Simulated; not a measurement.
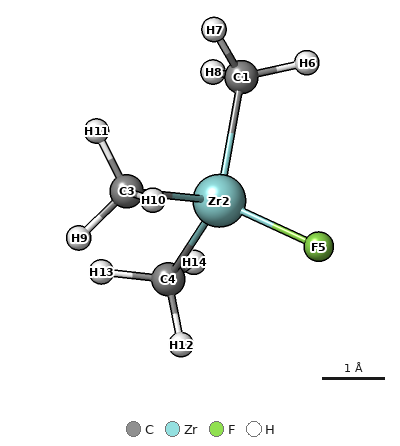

**Figure 1.** The starting structure (ball-and-stick view, seen at a tilt; atoms are numbered from 1 in the order of the input). Sticks mark near contacts. Bond lengths as drawn: C–H 1.10 Å, C–Zr 2.21 to 2.22 Å and F–Zr 1.90 Å.

## C₃H₉FZr: molecular dynamics (part 1 of 3)

- system: C₃H₉FZr
- method: RKS BLYP-d3bj/def2-SVP

The geometry comes from this level: PBE0-D4/def2-TZVP. Figures and captions count atoms from 1; the log counts them from 0 in places.

Input file
```yaml
crystal:
  periodic: [false, false, false]
  atoms:
    - {symbol: C, position_ang: [-1.823707, 0.585517, 0.819719]}
    - {symbol: Zr, position_ang: [-0.150705, 0.194671, -0.576349]}
    - {symbol: C, position_ang: [1.650079, 1.264166, 0.141462]}
    - {symbol: C, position_ang: [0.279702, -1.977995, -0.542996]}
    - {symbol: F, position_ang: [-0.602175, 0.752101, -2.340140]}
    - {symbol: H, position_ang: [-2.752918, 0.857846, 0.307662]}
    - {symbol: H, position_ang: [-1.572673, 1.400834, 1.510062]}
    - {symbol: H, position_ang: [-2.026600, -0.307500, 1.425592]}
    - {symbol: H, position_ang: [2.512466, 0.584733, 0.153382]}
    - {symbol: H, position_ang: [1.913622, 2.122686, -0.485723]}
    - {symbol: H, position_ang: [1.506156, 1.630646, 1.165897]}
    - {symbol: H, position_ang: [0.736553, -2.332296, -1.473720]}
    - {symbol: H, position_ang: [0.968246, -2.217843, 0.277786]}
    - {symbol: H, position_ang: [-0.638045, -2.557586, -0.382643]}
basis:
  gaussian: {orbitals: def2-SVP}
hamiltonian: {xc: {name: BLYP}, dispersion: d3bj}
md: {timestep: 1 fs, n_steps: 50, ensemble: nvt_nose_hoover, temperature: 300, initial_velocities: maxwell_boltzmann, seed: 663}
```

Run as:
```bash
dft run in.yaml --threads 4 --pin off --events-out ev --progress --plain --max-ram 11315MiB
```

Output
```
Functional definition: BLYP
  name "BLYP"
  cite "Becke, Phys. Rev. A 38, 3098 (1988) doi:10.1103/PhysRevA.38.3098"
  cite "Lee, Yang & Parr, Phys. Rev. B 37, 785 (1988) doi:10.1103/PhysRevB.37.785"
  parameter beta = 0.0042
  parameter a = 0.04918
  parameter b = 0.132
  parameter c = 0.2533
  parameter d = 0.349
  exchange = b88_x(beta = beta)
  correlation = lyp_c(a = a, b = b, c = c, d = d)
1422 factors; their error is unknown
mean field evaluation 1: about -7221.8149 eV, gradient 1.1e2 eV
mean field evaluation 2: about -7124.3999 eV, gradient 2.1e2 eV
mean field evaluation 4: about -7248.1541 eV, gradient 2.7e1 eV
mean field evaluation 8: about -7249.4796 eV, gradient 1.4e-1 eV
mean field evaluation 16: about -7249.4327 eV, gradient 1.4e-3 eV
mean field -7249.43269162 eV, -266.4117375751 hartree, gradient 5.7e-5 eV, S^2 0.000000; 0 other end points of the search recorded, 0 dependent functions left out
the calculation of the forces begins
reference -7249.43317549 eV, -266.4117553569 hartree; 24, 24 occupied and 108, 108 virtual orbitals, 1422 factors
md step     0: t =     0.00 fs  T =   300.0 K  F+E_penalty+E_count = -7250.02524845 eV  E_kin = 0.465336 eV  conserved = -7249.55991246 eV  (30 SCF iters)
these checks for a lower state are left out or cut short: starts, cluster_reference, orbital_swaps, neighbouring_geometries, increment
1422 factors; their error is unknown
mean field -7249.40544696 eV, -266.4107363522 hartree, gradient 9.2e-6 eV, S^2 0.000000; 0 other end points of the search recorded, 0 dependent functions left out
the calculation of the forces begins
reference -7249.40593126 eV, -266.4107541501 hartree; 24, 24 occupied and 108, 108 virtual orbitals, 1422 factors
md step     1: t =     1.00 fs  T =   283.6 K  F+E_penalty+E_count = -7249.99799242 eV  E_kin = 0.439935 eV  conserved = -7249.55805816 eV  (32 SCF iters, 3 dispersion substeps)
[... from here on the SCF iterations and repeated set-up lines of each step are left out, up to the last step ...]
md step     2: t =     2.00 fs  T =   251.5 K  F+E_penalty+E_count = -7249.94557097 eV  E_kin = 0.390100 eV  conserved = -7249.55547744 eV  (32 SCF iters, 3 dispersion substeps)
md step     3: t =     3.00 fs  T =   225.5 K  F+E_penalty+E_count = -7249.90491356 eV  E_kin = 0.349725 eV  conserved = -7249.55521131 eV  (33 SCF iters, 3 dispersion substeps)
md step     4: t =     4.00 fs  T =   210.3 K  F+E_penalty+E_count = -7249.88213976 eV  E_kin = 0.326244 eV  conserved = -7249.55595039 eV  (33 SCF iters, 3 dispersion substeps)
md step     5: t =     5.00 fs  T =   200.1 K  F+E_penalty+E_count = -7249.86654323 eV  E_kin = 0.310334 eV  conserved = -7249.55631240 eV  (32 SCF iters, 3 dispersion substeps)
md step     6: t =     6.00 fs  T =   189.8 K  F+E_penalty+E_count = -7249.85093338 eV  E_kin = 0.294475 eV  conserved = -7249.55662831 eV  (32 SCF iters, 3 dispersion substeps)
md step     7: t =     7.00 fs  T =   177.1 K  F+E_penalty+E_count = -7249.83097944 eV  E_kin = 0.274732 eV  conserved = -7249.55650090 eV  (33 SCF iters, 3 dispersion substeps)
md step     8: t =     8.00 fs  T =   165.6 K  F+E_penalty+E_count = -7249.81157014 eV  E_kin = 0.256894 eV  conserved = -7249.55502931 eV  (33 SCF iters, 3 dispersion substeps)
md step     9: t =     9.00 fs  T =   168.6 K  F+E_penalty+E_count = -7249.81518734 eV  E_kin = 0.261442 eV  conserved = -7249.55421920 eV  (33 SCF iters, 3 dispersion substeps)
md step    10: t =    10.00 fs  T =   190.7 K  F+E_penalty+E_count = -7249.85176851 eV  E_kin = 0.295810 eV  conserved = -7249.55658579 eV  (32 SCF iters, 3 dispersion substeps)
md step    11: t =    11.00 fs  T =   212.5 K  F+E_penalty+E_count = -7249.88774825 eV  E_kin = 0.329571 eV  conserved = -7249.55900090 eV  (32 SCF iters, 3 dispersion substeps)
md step    12: t =    12.00 fs  T =   214.2 K  F+E_penalty+E_count = -7249.88900011 eV  E_kin = 0.332183 eV  conserved = -7249.55786712 eV  (32 SCF iters, 3 dispersion substeps)
md step    13: t =    13.00 fs  T =   203.1 K  F+E_penalty+E_count = -7249.86943659 eV  E_kin = 0.315094 eV  conserved = -7249.55563340 eV  (33 SCF iters, 3 dispersion substeps)
md step    14: t =    14.00 fs  T =   197.2 K  F+E_penalty+E_count = -7249.85985485 eV  E_kin = 0.305846 eV  conserved = -7249.55555117 eV  (33 SCF iters, 3 dispersion substeps)
md step    15: t =    15.00 fs  T =   198.6 K  F+E_penalty+E_count = -7249.86283896 eV  E_kin = 0.308096 eV  conserved = -7249.55655559 eV  (33 SCF iters, 3 dispersion substeps)
md step    16: t =    16.00 fs  T =   199.4 K  F+E_penalty+E_count = -7249.86396236 eV  E_kin = 0.309216 eV  conserved = -7249.55685091 eV  (33 SCF iters, 3 dispersion substeps)
md step    17: t =    17.00 fs  T =   195.1 K  F+E_penalty+E_count = -7249.85702341 eV  E_kin = 0.302692 eV  conserved = -7249.55674756 eV  (34 SCF iters, 3 dispersion substeps)
md step    18: t =    18.00 fs  T =   186.6 K  F+E_penalty+E_count = -7249.84320211 eV  E_kin = 0.289436 eV  conserved = -7249.55650405 eV  (31 SCF iters, 3 dispersion substeps)
md step    19: t =    19.00 fs  T =   177.9 K  F+E_penalty+E_count = -7249.82842256 eV  E_kin = 0.276012 eV  conserved = -7249.55547888 eV  (33 SCF iters, 3 dispersion substeps)
md step    20: t =    20.00 fs  T =   179.0 K  F+E_penalty+E_count = -7249.82899647 eV  E_kin = 0.277643 eV  conserved = -7249.55476783 eV  (33 SCF iters, 3 dispersion substeps)
md step    21: t =    21.00 fs  T =   194.3 K  F+E_penalty+E_count = -7249.85395772 eV  E_kin = 0.301317 eV  conserved = -7249.55644079 eV  (33 SCF iters, 3 dispersion substeps)
md step    22: t =    22.00 fs  T =   209.7 K  F+E_penalty+E_count = -7249.87951420 eV  E_kin = 0.325265 eV  conserved = -7249.55848891 eV  (33 SCF iters, 3 dispersion substeps)
md step    23: t =    23.00 fs  T =   209.2 K  F+E_penalty+E_count = -7249.87749427 eV  E_kin = 0.324534 eV  conserved = -7249.55767806 eV  (33 SCF iters, 3 dispersion substeps)
md step    24: t =    24.00 fs  T =   198.6 K  F+E_penalty+E_count = -7249.85845473 eV  E_kin = 0.308038 eV  conserved = -7249.55561893 eV  (33 SCF iters, 3 dispersion substeps)
md step    25: t =    25.00 fs  T =   193.9 K  F+E_penalty+E_count = -7249.85059824 eV  E_kin = 0.300757 eV  conserved = -7249.55553169 eV  (33 SCF iters, 3 dispersion substeps)
md step    26: t =    26.00 fs  T =   196.7 K  F+E_penalty+E_count = -7249.85569974 eV  E_kin = 0.305094 eV  conserved = -7249.55680484 eV  (33 SCF iters, 3 dispersion substeps)
md step    27: t =    27.00 fs  T =   196.5 K  F+E_penalty+E_count = -7249.85533900 eV  E_kin = 0.304834 eV  conserved = -7249.55723831 eV  (34 SCF iters, 3 dispersion substeps)
md step    28: t =    28.00 fs  T =   188.1 K  F+E_penalty+E_count = -7249.84131892 eV  E_kin = 0.291796 eV  conserved = -7249.55680120 eV  (33 SCF iters, 3 dispersion substeps)
md step    29: t =    29.00 fs  T =   174.5 K  F+E_penalty+E_count = -7249.81917953 eV  E_kin = 0.270728 eV  conserved = -7249.55626599 eV  (32 SCF iters, 3 dispersion substeps)
md step    30: t =    30.00 fs  T =   162.0 K  F+E_penalty+E_count = -7249.79847426 eV  E_kin = 0.251295 eV  conserved = -7249.55551359 eV  (33 SCF iters, 3 dispersion substeps)
md step    31: t =    31.00 fs  T =   158.2 K  F+E_penalty+E_count = -7249.79165773 eV  E_kin = 0.245414 eV  conserved = -7249.55509786 eV  (33 SCF iters, 3 dispersion substeps)
md step    32: t =    32.00 fs  T =   165.7 K  F+E_penalty+E_count = -7249.80402824 eV  E_kin = 0.257070 eV  conserved = -7249.55636287 eV  (32 SCF iters, 3 dispersion substeps)
md step    33: t =    33.00 fs  T =   173.6 K  F+E_penalty+E_count = -7249.81732134 eV  E_kin = 0.269328 eV  conserved = -7249.55799971 eV  (33 SCF iters, 3 dispersion substeps)
md step    34: t =    34.00 fs  T =   169.1 K  F+E_penalty+E_count = -7249.80905864 eV  E_kin = 0.262246 eV  conserved = -7249.55745188 eV  (32 SCF iters, 3 dispersion substeps)
md step    35: t =    35.00 fs  T =   156.4 K  F+E_penalty+E_count = -7249.78686979 eV  E_kin = 0.242543 eV  conserved = -7249.55559025 eV  (33 SCF iters, 3 dispersion substeps)
md step    36: t =    36.00 fs  T =   150.3 K  F+E_penalty+E_count = -7249.77654323 eV  E_kin = 0.233177 eV  conserved = -7249.55524309 eV  (33 SCF iters, 3 dispersion substeps)
md step    37: t =    37.00 fs  T =   154.1 K  F+E_penalty+E_count = -7249.78301559 eV  E_kin = 0.239014 eV  conserved = -7249.55651189 eV  (32 SCF iters, 3 dispersion substeps)
md step    38: t =    38.00 fs  T =   157.2 K  F+E_penalty+E_count = -7249.78790860 eV  E_kin = 0.243898 eV  conserved = -7249.55719471 eV  (33 SCF iters, 3 dispersion substeps)
md step    39: t =    39.00 fs  T =   152.8 K  F+E_penalty+E_count = -7249.77974353 eV  E_kin = 0.237009 eV  conserved = -7249.55661451 eV  (34 SCF iters, 3 dispersion substeps)
md step    40: t =    40.00 fs  T =   144.7 K  F+E_penalty+E_count = -7249.76564394 eV  E_kin = 0.224475 eV  conserved = -7249.55574258 eV  (33 SCF iters, 3 dispersion substeps)
md step    41: t =    41.00 fs  T =   141.3 K  F+E_penalty+E_count = -7249.75903758 eV  E_kin = 0.219117 eV  conserved = -7249.55518461 eV  (33 SCF iters, 3 dispersion substeps)
md step    42: t =    42.00 fs  T =   148.2 K  F+E_penalty+E_count = -7249.76921115 eV  E_kin = 0.229930 eV  conserved = -7249.55527130 eV  (33 SCF iters, 3 dispersion substeps)
md step    43: t =    43.00 fs  T =   164.4 K  F+E_penalty+E_count = -7249.79467692 eV  E_kin = 0.255045 eV  conserved = -7249.55643323 eV  (33 SCF iters, 3 dispersion substeps)
md step    44: t =    44.00 fs  T =   179.6 K  F+E_penalty+E_count = -7249.81851074 eV  E_kin = 0.278559 eV  conserved = -7249.55767227 eV  (33 SCF iters, 3 dispersion substeps)
md step    45: t =    45.00 fs  T =   183.7 K  F+E_penalty+E_count = -7249.82356510 eV  E_kin = 0.284948 eV  conserved = -7249.55733434 eV  (33 SCF iters, 3 dispersion substeps)
md step    46: t =    46.00 fs  T =   179.5 K  F+E_penalty+E_count = -7249.81472289 eV  E_kin = 0.278450 eV  conserved = -7249.55601236 eV  (32 SCF iters, 3 dispersion substeps)
md step    47: t =    47.00 fs  T =   177.6 K  F+E_penalty+E_count = -7249.81039521 eV  E_kin = 0.275469 eV  conserved = -7249.55569631 eV  (33 SCF iters, 3 dispersion substeps)
md step    48: t =    48.00 fs  T =   180.2 K  F+E_penalty+E_count = -7249.81443978 eV  E_kin = 0.279514 eV  conserved = -7249.55675378 eV  (33 SCF iters, 3 dispersion substeps)
md step    49: t =    49.00 fs  T =   178.2 K  F+E_penalty+E_count = -7249.81091720 eV  E_kin = 0.276371 eV  conserved = -7249.55746016 eV  (33 SCF iters, 3 dispersion substeps)
these checks for a lower state are left out or cut short: starts, cluster_reference, orbital_swaps, neighbouring_geometries, increment
1422 factors; their error is unknown
mean field -7249.20372108 eV, -266.4033230629 hartree, gradient 1.0e-5 eV, S^2 0.000000; 0 other end points of the search recorded, 0 dependent functions left out
the calculation of the forces begins
reference -7249.20421657 eV, -266.4033412717 hartree; 24, 24 occupied and 108, 108 virtual orbitals, 1422 factors
1422 factors; their error is unknown
mean field evaluation 416: about -7249.2537 eV, gradient 2.1e-1 eV
mean field -7249.20372108 eV, -266.4033230629 hartree, gradient 1.4e-5 eV, S^2 0.000000; 1 other end points of the search recorded, 0 dependent functions left out
the calculation of the forces begins
reference -7249.20421657 eV, -266.4033412717 hartree; 24, 24 occupied and 108, 108 virtual orbitals, 1422 factors
md step    50: t =    50.00 fs  T =   164.7 K  F+E_penalty+E_count = -7249.78831043 eV  E_kin = 0.255535 eV  conserved = -7249.55675413 eV  (32 SCF iters, 3 dispersion substeps)
```

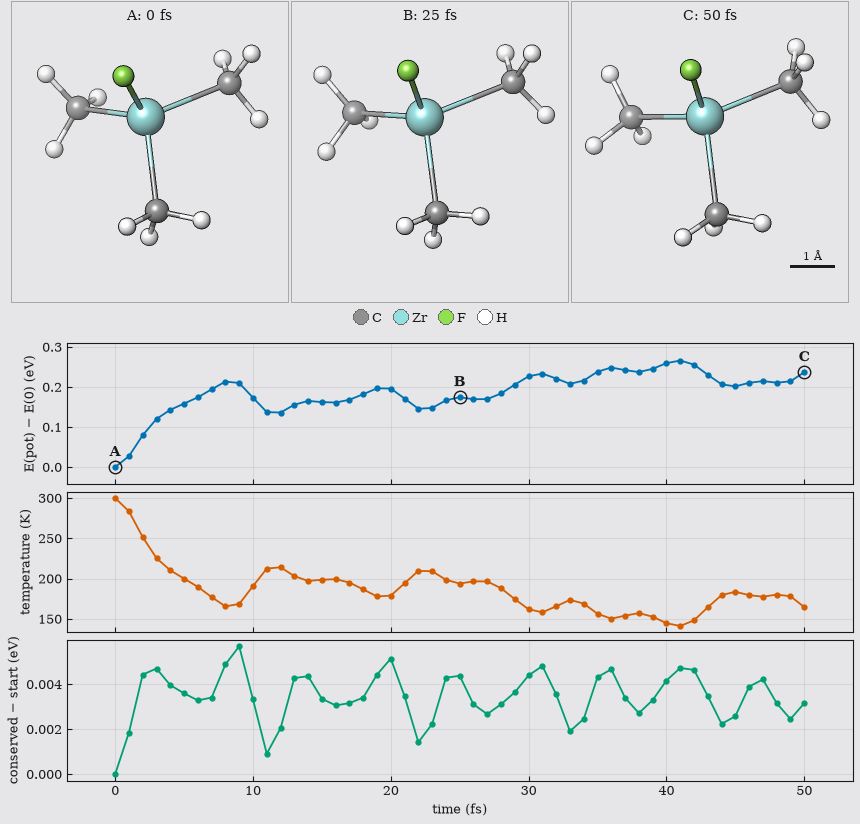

**Figure 2.** Frames of the molecular dynamics (ball-and-stick, seen at a tilt) above the curves, on which the letters mark them. The trajectory kept here has 51 frames over 50 fs. The temperature starts at 300 K, ranges from 141 to 300 K and averages 169 K over the second half. The potential energy ends 0.237 eV above its first value. The conserved quantity stays within 0.0057 eV. After an unweighted best fit of the last frame on the first, the root-mean-square displacement is 0.42 Å, and H11 has moved furthest (0.91 Å).

```
Total energy: -7249.78880591 eV, -266.4248245340 hartree
Atom 0 at    -1.945122     0.553252     0.638902 Å, force    -0.763603    -0.156910     0.788669 eV/Å
Atom 1 at    -0.138999     0.214452    -0.573000 Å, force     0.746685    -0.663834     0.216047 eV/Å
Atom 2 at     1.829526     1.137207     0.104272 Å, force     0.760548    -0.005798     0.246116 eV/Å
Atom 3 at     0.357201    -2.021121    -0.429178 Å, force    -0.338761     1.047102     0.227417 eV/Å
Atom 4 at    -0.770696     0.819933    -2.270263 Å, force     0.146920     0.098111    -0.475807 eV/Å
Atom 5 at    -2.723850     0.561674    -0.198324 Å, force     0.368935     0.072782     0.753905 eV/Å
Atom 6 at    -2.082845     1.474875     1.302557 Å, force     0.080166    -0.764855    -0.617738 eV/Å
Atom 7 at    -2.140431    -0.382403     1.283207 Å, force     0.112116     0.838344    -0.548396 eV/Å
Atom 8 at     2.686212     0.669071    -0.497737 Å, force    -0.690473     0.198301     0.394652 eV/Å
Atom 9 at     1.951124     2.239769    -0.062006 Å, force    -0.163305    -0.185639     0.008042 eV/Å
Atom 10 at     2.110248     0.970231     1.201872 Å, force    -0.351138     0.014440    -0.774532 eV/Å
Atom 11 at     1.037673    -2.451695    -1.194297 Å, force    -0.181785    -0.103163     0.111786 eV/Å
Atom 12 at     0.888974    -1.950687     0.557647 Å, force     0.023716    -0.228201    -0.166976 eV/Å
Atom 13 at    -0.578354    -2.606737    -0.273233 Å, force     0.249979    -0.160681    -0.163186 eV/Å
Dipole moment:     0.038415    -0.052056     0.231014 e Å
```

Trajectory as extended XYZ (Å, eV, eV/Å), 33 of the 51 frames kept, from step=0 to step=50
```
14
Properties=species:S:1:pos:R:3:forces:R:3 step=0 time_fs=0.0 energy=-7250.02525 temperature=300.0
C    -1.8237    0.5855    0.8197    0.1996  -0.0456  -0.1519
Zr   -0.1507    0.1947   -0.5763    0.0615  -0.0617   0.2393
C     1.6501    1.2642    0.1415   -0.2074  -0.1320  -0.0705
C     0.2797   -1.9780   -0.5430   -0.0548   0.2454   0.0103
F    -0.6022    0.7521   -2.3401   -0.1474   0.1779  -0.5769
H    -2.7529    0.8578    0.3077   -0.4636   0.1332  -0.2600
H    -1.5727    1.4008    1.5101    0.1353   0.4032   0.3303
H    -2.0266   -0.3075    1.4256   -0.0888  -0.4457   0.2844
H     2.5125    0.5847    0.1534    0.4117  -0.3403  -0.0025
H     1.9136    2.1227   -0.4857    0.1277   0.4298  -0.3162
H     1.5062    1.6306    1.1659   -0.0882   0.1765   0.5021
H     0.7366   -2.3323   -1.4737    0.2294  -0.1686  -0.4665
H     0.9682   -2.2178    0.2778    0.3406  -0.0991   0.4024
H    -0.6380   -2.5576   -0.3826   -0.4556  -0.2731   0.0757
14
Properties=species:S:1:pos:R:3:forces:R:3 step=2 time_fs=2.0 energy=-7249.94557 temperature=251.5
C    -1.8342    0.5798    0.8086   -0.7419   0.6433  -0.0291
Zr   -0.1481    0.1953   -0.5792    0.0491  -0.0916   0.7432
C     1.6539    1.2568    0.1414    0.4890   0.2011  -1.1074
C     0.2816   -1.9663   -0.5317    0.2212   0.3960  -0.1649
F    -0.6090    0.7532   -2.3233   -0.2427   0.2923  -1.0181
H    -2.8050    0.8509    0.2608    0.8256  -0.1154   0.5356
H    -1.5670    1.4030    1.5318   -0.1767  -0.0952  -0.3841
H    -2.0556   -0.2887    1.4546   -0.0708  -0.3630   0.0532
H     2.5188    0.5445    0.0922   -0.1365   0.1631   0.1456
H     1.9219    2.1479   -0.5050   -0.1380  -0.4299   0.4107
H     1.5021    1.5934    1.1676    0.0533   0.2295   0.6906
H     0.7401   -2.3193   -1.4555    0.3028  -0.2017  -0.6977
H     0.9501   -2.2593    0.2717    0.6873  -0.0678   0.7481
H    -0.6088   -2.5549   -0.3780   -1.1215  -0.5607   0.0743
```

A run of the calculation behind this (14 atoms in its input) needed 2 min of wall time on 4 threads of AMD EPYC. The host was shared, so the time is rough. The program was a development build.
